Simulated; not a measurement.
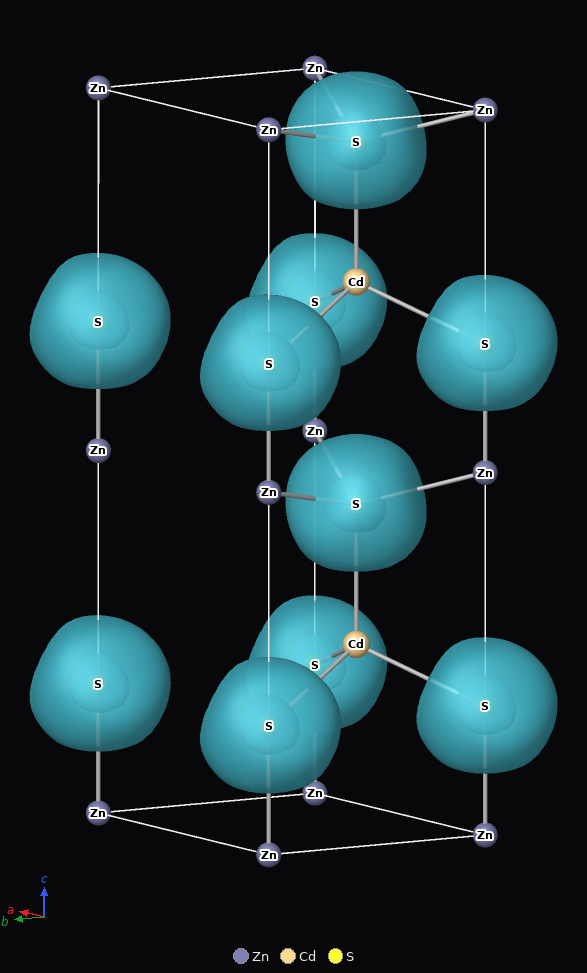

The picture shows: ZnCdS2. Isosurface of the ELF at 0.65 (cyan), seen at an oblique angle. Only the valence region is drawn (cores and ρ < 0.01 e/Å³ removed). Sticks mark near contacts.

Space group P3m1; a structure from a database of computed crystals, not necessarily the ambient phase.

All numbers below come from an electronic-structure code, DFT PBE, scalar-relativistic, plane waves, PAW.

Input file:

```
crystal:
  lattice:
    - [-4.006072276, 0.0, 0.0]
    - [-2.003036138, -3.4693603604, 0.0]
    - [0.0, 0.0, 13.2474671252]
  atoms:
    - { symbol: Zn, position: [0.0, 0.0, 0.4999448466] }
    - { symbol: Zn, position: [0.0, 0.0, 0.9999448466] }
    - { symbol: Cd, position: [0.3333333333, 0.3333333333, 0.2528547511] }
    - { symbol: Cd, position: [0.3333333333, 0.3333333333, 0.7528547511] }
    - { symbol: S, position: [0.3333333333, 0.3333333333, 0.4457769478] }
    - { symbol: S, position: [0.3333333333, 0.3333333333, 0.9457769478] }
    - { symbol: S, position: [0.0, 0.0, 0.1774234545] }
    - { symbol: S, position: [0.0, 0.0, 0.6774234545] }
basis:
  ecutwfc: 520.0
kpoints:
  mp_grid: { grid: [8, 8, 2] }
hamiltonian:
  xc: pbe
scf:
  occupations: { method: gaussian, width: 0.05 }
output:
  forces: true
  stress: true
  eigenvalues: true
  write_density: true
  write_potential: true
  elf: true
  volumetric_format: npy
```

Run with:

```sh
dft run input.yaml --threads 2 --pin off --max-ram 4096MiB --backend cpu --events-out ev --progress --plain --runs-dir out
```

Q: Identify the bonds, lone pairs and shells in this picture.

A: The ELF exceeds this value in four regions wrapped around S (the valence shell of each), counted in one cell of 8 atoms. Regions shared between cells count once.

Values along the shortest contacts:
Zn–S (2.35 Å): the ELF peaks at about 0.90 in the valence shell of S, 0.9 Å from its nucleus, and is about 0.55 at the midpoint. Cd–S (2.52 Å): the ELF peaks at about 0.90 in the valence shell of S, 0.8 Å from its nucleus, and is about 0.30 at the midpoint.

Q: Metal or insulator at this level of theory?

A: It is gapped, with a Kohn–Sham gap of 1.3 eV on the k-point mesh, an upper bound to the gap of this method.

Cost: the PBE single point behind this (8 atoms in its input) took 16 s (wall time) on 2 threads of Arm Neoverse V1, with a peak memory of 0.57 GiB. The host was shared, and the program was a development build.
